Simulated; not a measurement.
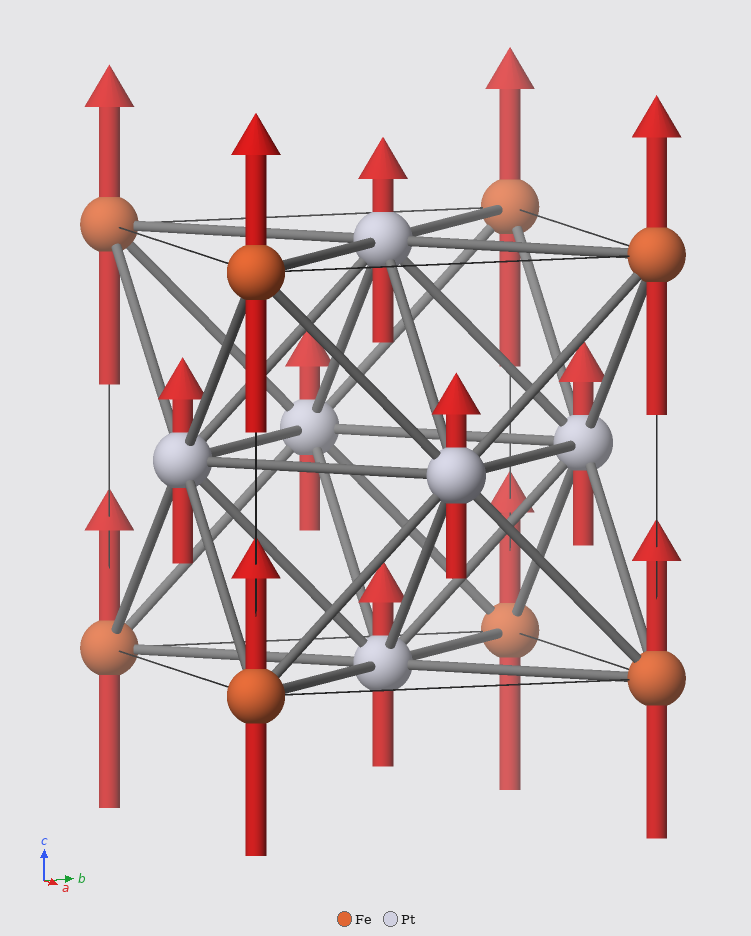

We look at a ball-and-stick model of the crystal slightly off an axis. The frame is the simulation cell; atoms at its boundary are shown with their periodic copies. Arrows are the site magnetic moments above 0.25 μB; longer means larger, and red and blue are up and down (without spin-orbit coupling the axis itself is arbitrary).

This is the state reached for FePt3. All computed values are from the program, DFT PBE, scalar-relativistic, plane waves, PAW. Settings: cutoff 420 eV, a 12×12×12 mesh of k-points, Gaussian smearing of 0.1 eV, collinear spins.

**Which kind of magnetic order is this?**

Ferromagnetic (within this cell). Site moments: 1 Fe +3.3 μB and 3 Pt +0.4 μB. The net spin moment of the whole cell is 4.4 μB.

Source of the structure: a structure as deposited in the Crystallography Open Database, with elements exchanged, so it need not be a known form of the compound. The cell was then strained or its atoms displaced on purpose. The program was used for an electronic-structure calculation on it.

Run time: the PBE single point behind this (4 atoms in its input) took 17 s of wall time on one thread (processor not recorded). The program was a development build.
